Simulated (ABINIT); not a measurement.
# Mg₂Si: electron bands

Mg₂Si (space group Fm3̄m, No. 225), a = 6.350 Å. These bands were calculated in ABINIT with the LDA functional (a plane-wave cutoff of 1034 eV). Dots are the computed points. Zero is the top of the valence band.

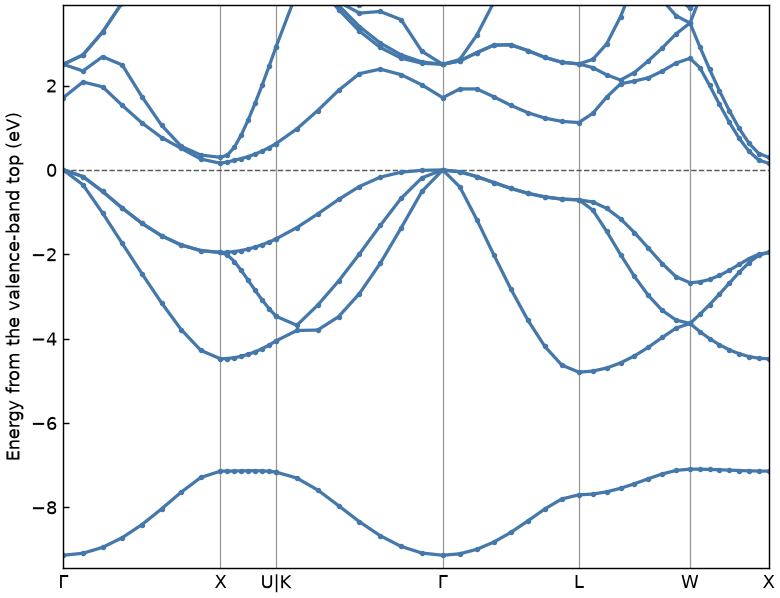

**Where on the path is the highest filled state?** At Γ.

**Where does the lowest empty state lie?** At X.

**Is the gap on this path direct, and how large is it?** Indirect, 0.16 eV; the smallest vertical gap is 1.71 eV.

Gaps from LDA tend to fall short of measured ones, often by a third or more.

Measured cost of this study's runs, whether or not they are used above (ABINIT, LDA, Mg2Si, 3 atoms, cutoff 38 Ha), all on 4 MPI ranks of Arm Neoverse V1, shared host:

| run | k-mesh | wall time |
| --- | --- | --- |
| SCF | 6×6×6 | 11 s |
| bands | – | 16 s |

Each time is that of one step. Some steps read the files of earlier runs, which need not all be listed here.
